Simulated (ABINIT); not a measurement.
**MgTe (P6_3mc): how ε∞ follows the gap**

The empty bands of MgTe (P6_3mc) are shifted up rigidly by Δ, and ε∞ along x is computed for each shift. x, y and z are the Cartesian axes of the input cell.

It takes space group P6_3mc (No. 186, hexagonal). Conventional cell: a = 4.520 Å, b = 4.520 Å, c = 7.330 Å, α = 90.00°, β = 90.00°, γ = 120.00°. Te on site b has 4 Mg at 2.74 to 2.82 Å as nearest neighbours. Mg on site b is surrounded by 4 Te at 2.74 to 2.82 Å.

Method: ABINIT 10.8.3, PBE, independent particles, k-mesh 9×9×5, Lorentzian half width 0.04 eV.

Launch of the response step: `optic optic.abi`. The series took 16.1 min in all, its band step included, on 4 threads of AMD EPYC (Zen 3), on a shared host.

```
Δ (eV)  ε∞ along x
  0.00       5.934
  0.40       5.582
  0.80       5.279
  1.20       5.015
  1.60       4.784
  2.00           ?
```

With one effective transition at E₀ and fixed dipole strength, ε∞ − 1 = A/(E₀ + Δ), so 1/(ε∞ − 1) is linear in Δ.

Working, on the rows shown:

| x = Δ (eV) | y = 1/(ε∞ − 1) |
| --- | --- |
| 0 | 0.202675 |
| 0.4 | 0.218245 |
| 0.8 | 0.233699 |
| 1.2 | 0.249066 |
| 1.6 | 0.264271 |

Means: x̄ = 0.8, ȳ = 0.23359. Σ(x − x̄)(y − ȳ) = 0.0616, Σ(x − x̄)² = 1.6. Slope = 0.0616 / 1.6 = 0.0385; intercept = ȳ − slope · x̄ = 0.20279. Turned back into ε∞ along x, the line misses the rows shown by at most 0.0028.

**Question.** Fill in the last column of the withheld row.

**Answer.** At x = 2 the line gives y = 0.27979, that is 4.574. The run gave 4.578, so the extrapolation is off by 0.004, 0.3 % of the range in the table.

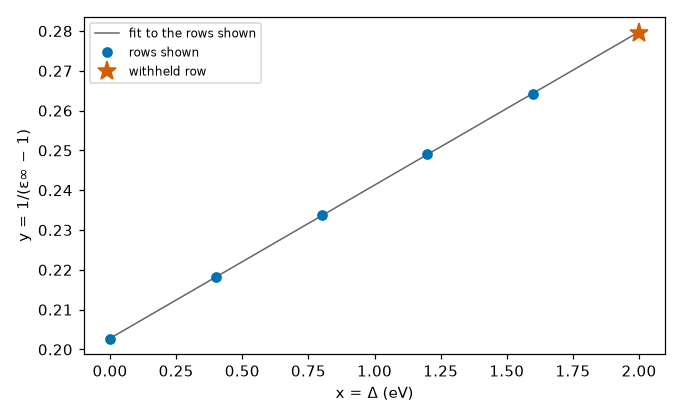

Refitted with all rows, the slope is 0.03839 and the intercept 0.20285. These give E₀ = intercept/slope = 5.3 eV, far above the least direct gap of 2.55 eV: most of the screening comes from transitions well over the edge. Over the first step ε∞ falls by 15 % per eV. Excitons are left out and so are local fields; PBE gaps are as a rule too small. The values come from a sum over the points of one k-mesh and carry its error, which grows as the direct gap shrinks. Spin-orbit coupling is left out.

[Logs are printed without paths, hosts, clocks, repeated set-up lines and the standing remarks that a program may print on its own settings, such as how far it seeks lower states.]
